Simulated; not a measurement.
## Single-point calculation of MgFeO₃ (part 1 of 2)

The run: single-point calculation of MgFeO₃ (P1, 10 atoms in the cell). Method and program: DFT PBEsol+U, scalar-relativistic, plane waves, PAW, Ueff = 5.3 eV on Fe d, spin-polarised.

The structure derives from a Materials Project entry. Figures and captions count atoms from 1; the log counts them from 0 in places.

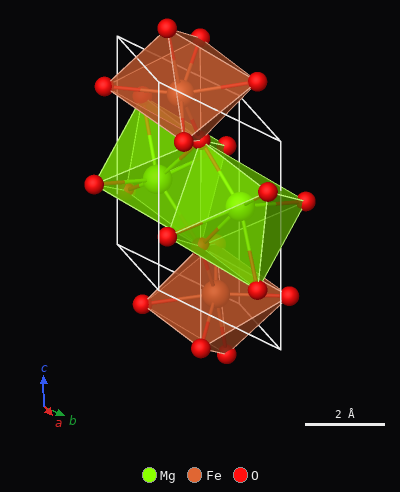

Fig. 1: The input geometry (polyhedral view of the cell of the calculation, seen slightly off an axis; polyhedra are completed across the faces of the cell).

**Input**
```yaml
crystal:
  lattice:
    - [5.0821386542, 0.0, 0.0]
    - [-2.5398777847, 4.4134014444, 0.0]
    - [-0.0187769591, -2.9250002781, 4.6278758521]
  atoms:
    - { symbol: Mg, position: [0.1419975, 0.28203, 0.423949] }
    - { symbol: Mg, position: [0.8579595, 0.71796, 0.5747825] }
    - { symbol: Fe, position: [0.3455555, 0.691549, 0.0352745], spin: 1.88 }
    - { symbol: Fe, position: [0.6512545, 0.301158, 0.9521615], spin: -3.37 }
    - { symbol: O, position: [0.7119555, 0.168452, 0.2422335], spin: 0.01 }
    - { symbol: O, position: [0.9563535, 0.221097, 0.7656935], spin: -0.12 }
    - { symbol: O, position: [0.5445705, 0.499467, 0.7630575], spin: -0.12 }
    - { symbol: O, position: [0.4548505, 0.526433, 0.2403605], spin: 0.01 }
    - { symbol: O, position: [0.0712575, 0.785971, 0.241701] }
    - { symbol: O, position: [0.2642475, 0.805885, 0.760788], spin: -0.12 }
magnetization:
  spin_polarized: true
basis:
  ecutwfc: 420
  fft_grid_basis: typed
kpoints:
  mp_grid: { grid: [6, 8, 6] }
hamiltonian:
  xc: pbesol
  hubbard: { sites: [{ species: Fe, l: d, u_eff: 5.3 }] }
  pseudopotentials: { kind: paw }
scf:
  occupations: { method: gaussian, width: 0.05 }
output:
  forces: true
  stress: true
  eigenvalues: true
  bader: true
  write_density: true
  volumetric_format: npy
  populations: true
```

Hardware: 2 threads of Arm Neoverse N1, 98 GiB of memory available, shared host.

Launch command:
```bash
dft run input.yaml --threads 2 --pin off --max-ram 4096MiB --backend cpu --events-out ev --progress --plain --runs-dir out
```

**The program's output**
```
Mg: projections on atomic orbitals take those of the free atom [He] 2s2 2p6 3s2, of charge +0.00 (hamiltonian.pseudopotentials.projection_atoms); the dataset's partial waves leave at most 2.0e-8 of an orbital's norm unspanned inside its sphere
Fe: projections on atomic orbitals take those of the free atom [Ne] 3s2 3p6 3d6 4s2, of charge +0.00 (hamiltonian.pseudopotentials.projection_atoms); the dataset's partial waves leave at most 1.1e-6 of an orbital's norm unspanned inside its sphere
O: projections on atomic orbitals take those of the free atom [He] 2s2 2p4, of charge +0.00 (hamiltonian.pseudopotentials.projection_atoms); the dataset's partial waves leave at most 1.9e-8 of an orbital's norm unspanned inside its sphere
Engine: dft, aarch64-unknown-linux-gnu
Pseudopotentials: kind: paw
Pseudopotential: Mg, paw, valence charge 10, recommended cutoff 420 eV (normal), Mg.paw
Pseudopotential: Fe, paw, valence charge 16, recommended cutoff 420 eV (normal), Fe.paw
Pseudopotential: O, paw, valence charge 6, recommended cutoff 420 eV (normal), O.paw
Functional definition: PBEsol
  exchange = pbesol_x
  correlation = pbesol_c
Crystal: 10 atoms, lattice volume = 103.801 Å³
Basis set: ecut = 420 eV, 2063 PW (Γ), exchange–correlation on 72×72×80 points (8 copies of the dense FFT grid, shifted against one another)
Bands: 57, of which v1, the nominal top of the filled ones, is band 44 counted from 1 (43 counted from 0)
Symmetry: 1 space group operations
Space group: P1 (ITA 1), of the structure as read, at distance tolerance 4.7e-5 Å
Magnetic group: BNS 1.1 (UNI 1), of the structure as read, at distance tolerance 4.7e-5 Å
k-points: 148 of 288 (time reversal used)
Non-local potential: Mg, projectors of the file, l = 0: 3, l = 1: 2, l = 2: 1
Non-local potential: Fe, projectors of the file, l = 0: 3, l = 1: 2, l = 2: 3, l = 3: 1
Non-local potential: O, projectors of the file, l = 0: 2, l = 1: 2, l = 2: 1
PAW form: soft (Blöchl's): semilocal exchange-correlation on the pseudo side does not see the compensation charge
PAW frozen core: Mg, regenerated for the run's functional, and the local potential with it (the file was generated under x = pbe(κ = 0.804, μ = 0.2195149727645171), c = pbe(β = 0.06672455060314922))
PAW frozen core: Fe, regenerated for the run's functional, and the local potential with it (the file was generated under x = pbe(κ = 0.804, μ = 0.2195149727645171), c = pbe(β = 0.06672455060314922))
PAW frozen core: O, regenerated for the run's functional, and the local potential with it (the file was generated under x = pbe(κ = 0.804, μ = 0.2195149727645171), c = pbe(β = 0.06672455060314922))
PAW one-centre angular grid: Mg, 110 points (default); XC on 64 Gauss nodes
PAW one-centre angular grid: Fe, 590 points (default); XC on 64 Gauss nodes
PAW one-centre angular grid: O, 110 points (default); XC on 64 Gauss nodes
Initial density: superposition of atomic densities (chi_scale 0.1, normalization cell, long waves kept (reshape's long-wave potential 0.01 eV rms))
Starting moments: Σ|m| = 5.63 μB on 7 of 10 sites
Initial wavefunctions: pseudopotential atomic-orbital guess
Functional: x = pbesol(κ = 0.804, μ = 0.12345679012345678), c = pbesol(β = 0.046)
SCF iter   1: F=—  HF=-16083.970353 eV  |F-HF|=—  |Δ(HF+E_count)|=         —  Δρ=1.30e-1 (↑9.42e-2 ↓1.30e-1)  dr2=5.17e1  dr2_m=5.34e-1  M=-2.000 μB ∫|m|=5.364 μB  β_m=0.30  ethr=3.10e-3  ⟨swp⟩=6.0  Hψ=58412  notcnv=0  defer=154
preconditioner: auto → Kerker (q_TF=auto, 2.654 Å⁻¹)  [metal: Δε(μ)=0.002 eV  Ē_g=12.228 eV  σ=0.050 eV  W_gap=0.02  n_scr=26 (ndim 8)  ℏωp=27.3 eV  f_vac=0.000  D(μ)=4.53/eV (n_scr^D=36)]
spin=Collinear: Kerker preconditioning applied to the charge; magnetization (m = ρ↑ − ρ↓) channel mixes plain (no charge-response kernel on spin).
SCF iter   2: F=—  HF=-16084.126915 eV  |F-HF|=—  |Δ(HF+E_count)|=   1.57e-1  Δρ=1.44e-1 (↑7.40e-2 ↓1.44e-1)  dr2=2.98e1  dr2_m=4.56e0  M=-2.000 μB ∫|m|=7.830 μB  β_m=0.30  ethr=3.10e-3  ⟨swp⟩=3.6  Hψ=36950  notcnv=0  defer=1993
preconditioner: auto → Resta (q_TF=auto, 2.654 Å⁻¹)  ε∞=5.5  [insulator: Δε(μ)=1.581 eV  Ē_g=12.850 eV  σ=0.050 eV  W_gap=1.00  n_scr=26 (ndim 8)  ℏωp=27.3 eV  f_vac=0.000  D(μ)=0.00/eV (n_scr^D=0)  ε∞_Penn≈5.5]
spin=Collinear: Resta preconditioning applied to the charge; magnetization (m = ρ↑ − ρ↓) channel mixes plain (no charge-response kernel on spin).
SCF iter   3: F=—  HF=-16082.479749 eV  |F-HF|=—  |Δ(HF+E_count)|=    1.65e0  Δρ=8.30e-2 (↑4.83e-2 ↓8.30e-2)  dr2=6.55e0  dr2_m=2.64e0  M=-2.000 μB ∫|m|=7.867 μB  β_m=0.30  ethr=3.10e-3  ⟨swp⟩=3.0  Hψ=34669  notcnv=0  defer=2035
SCF iter   4: F=—  HF=-16082.729197 eV  |F-HF|=—  |Δ(HF+E_count)|=   2.49e-1  Δρ=4.64e-2 (↑4.64e-2 ↓2.33e-2)  dr2=2.46e0  dr2_m=6.77e-1  M=-2.000 μB ∫|m|=7.383 μB  β_m=0.30  ethr=3.10e-3  ⟨swp⟩=3.0  Hψ=31480  notcnv=0  defer=2038
SCF iter   5: F=—  HF=-16084.014870 eV  |F-HF|=—  |Δ(HF+E_count)|=    1.29e0  Δρ=8.39e-2 (↑2.81e-2 ↓8.39e-2)  dr2=1.13e1  dr2_m=1.11e0  M=-2.000 μB ∫|m|=8.121 μB  β_m=1.00  ethr=2.80e-3  ⟨swp⟩=3.0  Hψ=33932  notcnv=0  defer=2031
SCF iter   6: F=—  HF=-16082.891699 eV  |F-HF|=—  |Δ(HF+E_count)|=    1.12e0  Δρ=2.33e-2 (↑1.31e-2 ↓2.33e-2)  dr2=1.50e0  dr2_m=4.22e-2  M=-2.000 μB ∫|m|=8.238 μB  β_m=1.00  ethr=2.80e-3  ⟨swp⟩=2.8  Hψ=32297  notcnv=0  defer=2031
SCF iter   7: F=—  HF=-16082.948011 eV  |F-HF|=—  |Δ(HF+E_count)|=   5.63e-2  Δρ=1.09e-2 (↑8.43e-3 ↓1.09e-2)  dr2=4.05e-1  dr2_m=8.90e-3  M=-2.000 μB ∫|m|=8.281 μB  β_m=0.30  ethr=1.70e-3  ⟨swp⟩=2.0  Hψ=19615  notcnv=0  defer=2029
Mixer restart at iter 7: flushing history
spin-set hold released at iteration 7 (site moments contracting): the magnetisation degrees of freedom join the quasi-Newton model from the next iteration; the mixer history was flushed
SCF iter   8: F=—  HF=-16083.068180 eV  |F-HF|=—  |Δ(HF+E_count)|=   1.20e-1  Δρ=9.39e-3 (↑9.39e-3 ↓7.48e-3)  dr2=1.93e-1  dr2_m=7.34e-3  M=-2.000 μB ∫|m|=8.189 μB  β_m=0.33  ethr=4.60e-4  ⟨swp⟩=2.1  Hψ=23526  notcnv=0  defer=2047
SCF iter   9: F=—  HF=-16083.140558 eV  |F-HF|=—  |Δ(HF+E_count)|=   7.24e-2  Δρ=7.82e-3 (↑3.26e-3 ↓7.82e-3)  dr2=7.89e-2  dr2_m=1.82e-2  M=-2.000 μB ∫|m|=8.367 μB  β_m=0.15  ethr=2.19e-4  ⟨swp⟩=2.5  Hψ=28503  notcnv=0  defer=2047
SCF iter  10: F=—  HF=-16083.208954 eV  |F-HF|=—  |Δ(HF+E_count)|=   6.84e-2  Δρ=4.91e-3 (↑4.91e-3 ↓4.71e-3)  dr2=6.41e-3  dr2_m=1.89e-2  M=-2.000 μB ∫|m|=8.428 μB  β_m=0.42  ethr=8.97e-5  ⟨swp⟩=1.5  Hψ=19065  notcnv=0  defer=2047
SCF iter  11: F=—  HF=-16083.265884 eV  |F-HF|=—  |Δ(HF+E_count)|=   5.69e-2  Δρ=2.55e-3 (↑2.55e-3 ↓2.23e-3)  dr2=1.04e-2  dr2_m=3.13e-3  M=-2.000 μB ∫|m|=8.652 μB  β_m=0.46  ethr=7.29e-6  ⟨swp⟩=2.0  Hψ=33009  notcnv=0  defer=2047
SCF iter  12: F=—  HF=-16083.269629 eV  |F-HF|=—  |Δ(HF+E_count)|=   3.75e-3  Δρ=8.51e-4 (↑7.92e-4 ↓8.51e-4)  dr2=8.36e-4  dr2_m=4.29e-4  M=-2.000 μB ∫|m|=8.748 μB  β_m=0.61  ethr=7.29e-6  ⟨swp⟩=2.0  Hψ=26400  notcnv=0  defer=2047
SCF iter  13: F=—  HF=-16083.269913 eV  |F-HF|=—  |Δ(HF+E_count)|=   2.84e-4  Δρ=6.70e-4 (↑2.65e-4 ↓6.70e-4)  dr2=4.42e-4  dr2_m=1.54e-4  M=-2.000 μB ∫|m|=8.757 μB  β_m=0.81  ethr=9.50e-7  ⟨swp⟩=2.0  Hψ=21945  notcnv=0  defer=2047
SCF iter  14: F=—  HF=-16083.270215 eV  |F-HF|=—  |Δ(HF+E_count)|=   3.02e-4  Δρ=2.19e-4 (↑2.19e-4 ↓1.49e-4)  dr2=6.73e-5  dr2_m=1.41e-5  M=-2.000 μB ∫|m|=8.771 μB  β_m=0.90  ethr=5.03e-7  ⟨swp⟩=2.5  Hψ=24087  notcnv=0  defer=2047
SCF iter  15: F=—  HF=-16083.270258 eV  |F-HF|=—  |Δ(HF+E_count)|=   4.21e-5  Δρ=1.73e-4 (↑1.73e-4 ↓1.34e-4)  dr2=7.38e-5  dr2_m=2.98e-6  M=-2.000 μB ∫|m|=8.777 μB  β_m=0.78  ethr=7.64e-8  ⟨swp⟩=2.0  Hψ=27716  notcnv=0  defer=2047
SCF iter  16: F=—  HF=-16083.270253 eV  |F-HF|=—  |Δ(HF+E_count)|=   4.55e-6  Δρ=6.33e-5 (↑6.33e-5 ↓5.03e-5)  dr2=9.90e-6  dr2_m=8.19e-7  M=-2.000 μB ∫|m|=8.780 μB  β_m=0.72  ethr=7.64e-8  ⟨swp⟩=2.0  Hψ=26176  notcnv=0  defer=2047
SCF iter  17: F=—  HF=-16083.270254 eV  |F-HF|=—  |Δ(HF+E_count)|=   7.25e-7  Δρ=4.12e-5 (↑4.01e-5 ↓4.12e-5)  dr2=5.02e-6  dr2_m=1.85e-7  M=-2.000 μB ∫|m|=8.781 μB  β_m=0.64  ethr=1.13e-8  ⟨swp⟩=2.1  Hψ=22707  notcnv=0  defer=2047
SCF iter  18: F=—  HF=-16083.270253 eV  |F-HF|=—  |Δ(HF+E_count)|=   2.39e-7  Δρ=2.05e-5 (↑1.71e-5 ↓2.05e-5)  dr2=9.71e-7  dr2_m=5.44e-8  M=-2.000 μB ∫|m|=8.781 μB  β_m=0.77  ethr=5.70e-9  ⟨swp⟩=2.2  Hψ=22562  notcnv=0  defer=2047
SCF iter  19: F=—  HF=-16083.270253 eV  |F-HF|=—  |Δ(HF+E_count)|=   1.55e-8  Δρ=8.95e-6 (↑8.95e-6 ↓3.83e-6)  dr2=1.19e-7  dr2_m=1.88e-8  M=-2.000 μB ∫|m|=8.781 μB  β_m=0.78  ethr=1.10e-9  ⟨swp⟩=2.0  Hψ=25283  notcnv=0  defer=2047
iter 20 met the thresholds in force, and the SCF goes on: an eigenvalue changes by 1.06 meV, over its tolerance of 0.50 meV (output.eigenvalues, Limitations)
SCF iter  20: F=-16083.270253 eV  HF=-16083.270253 eV  |F-HF|=3.52e-8  |Δ(HF+E_count)|=   2.96e-9  Δρ=4.12e-6 (↑2.89e-6 ↓4.12e-6)  dr2=4.09e-8  dr2_m=1.52e-9  M=-2.000 μB ∫|m|=8.781 μB  β_m=0.78  ethr=1.14e-10  ⟨swp⟩=11.5  Hψ=69652  notcnv=0
SCF iter  21: F=-16083.270253 eV  HF=-16083.270253 eV  |F-HF|=1.01e-8  |Δ(HF+E_count)|=   2.02e-9  Δρ=2.34e-6 (↑2.34e-6 ↓1.20e-6)  dr2=1.20e-8  dr2_m=6.92e-10  M=-2.000 μB ∫|m|=8.781 μB  ethr=4.65e-11  ⟨swp⟩=2.0  Hψ=46748  notcnv=0
SCF 1 converged in 21 iterations: F = -16083.270253 eV  dr2 = 1.20e-8
  greatest PAW one-centre occupation: 1.002 electrons in one spin orbital (limit 2), on the Fe atom at site 3 (counted from 0), in its partial waves of l = 1
```

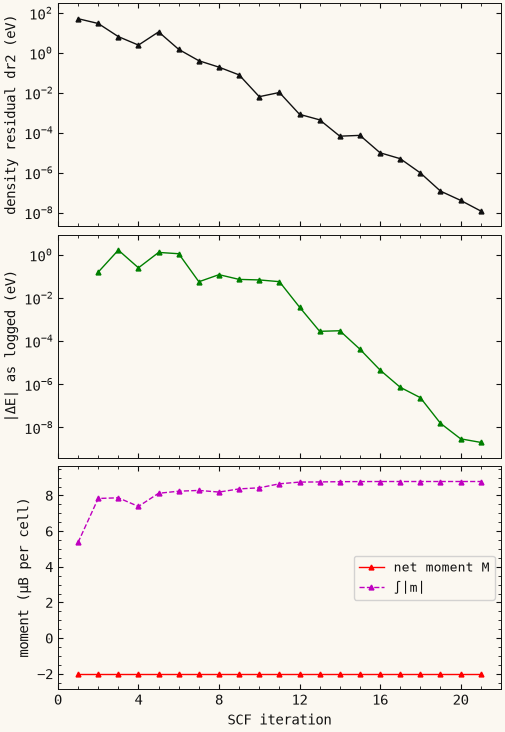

Fig. 2: Convergence of the self-consistent field: density residual dr2, size of the energy change and magnetic moment against the SCF iteration. The residual comes down, with one marked jump up, by a factor of about 5, at step 5. The net moment stays at −2.0 μB per cell.

The run behind this (10 atoms in its input) took 8.6 min on 2 threads of Arm Neoverse N1. The machine was shared, so the time is rough. The program was a development build.
